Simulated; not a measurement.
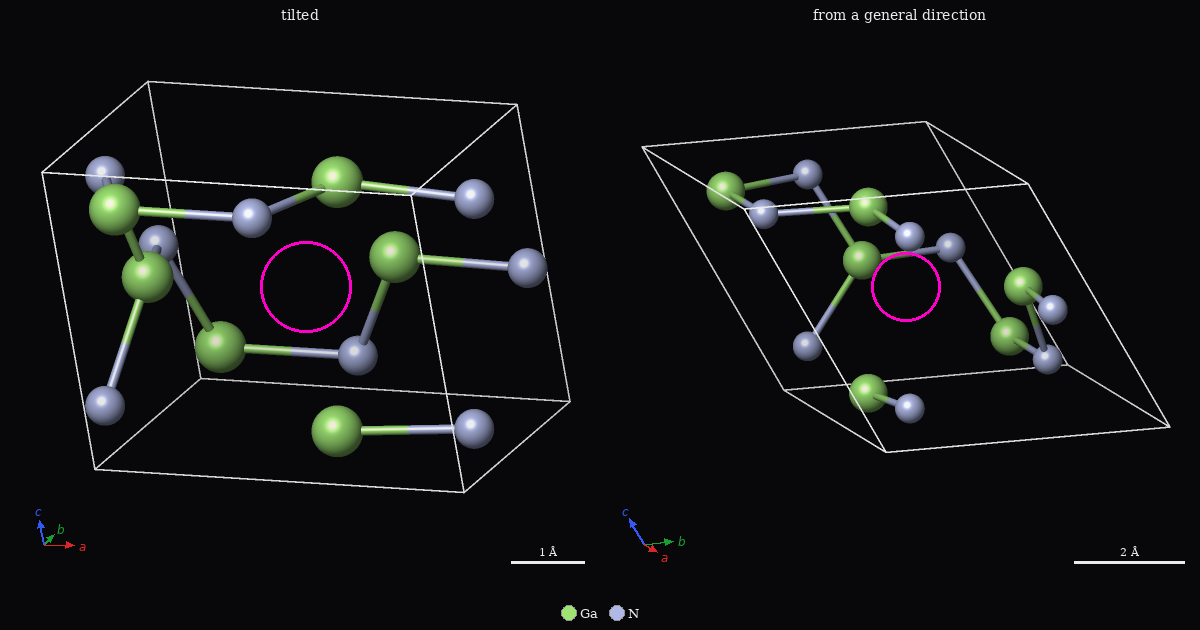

Structure drawing (ball-and-stick), viewed slightly off an axis and from a general direction. The supercell is outlined; an atom on or near a face, edge or corner is repeated at each equivalent position. The host is GaN, in a cell of 12 sites, and the cell carries a charge of +2. A ring marks the defect's site.

**What kind of defect was put in?**

A nitrogen vacancy. Around the empty site lie four Ga at about 2.2 Å.

Calculation details: unnamed code, DFT PBE, scalar-relativistic, plane waves, PAW; wavefunction cutoff 420 eV, 3×3×3 k-mesh, Gaussian smearing of 0.01 eV, collinear spins.

**Does the defect carry a magnetic moment?**

Yes, 0.9 μB in the cell.

The atoms were relaxed in the host's cell with DFT PBE, scalar-relativistic, plane waves, PAW.

Time and hardware: the PBE relaxation behind this (11 atoms in its input) took 15 s of wall time on 4 threads of Intel Xeon at 2.7 GHz, with a peak memory of 0.58 GiB. The machine was shared with other jobs. The program was a development build.
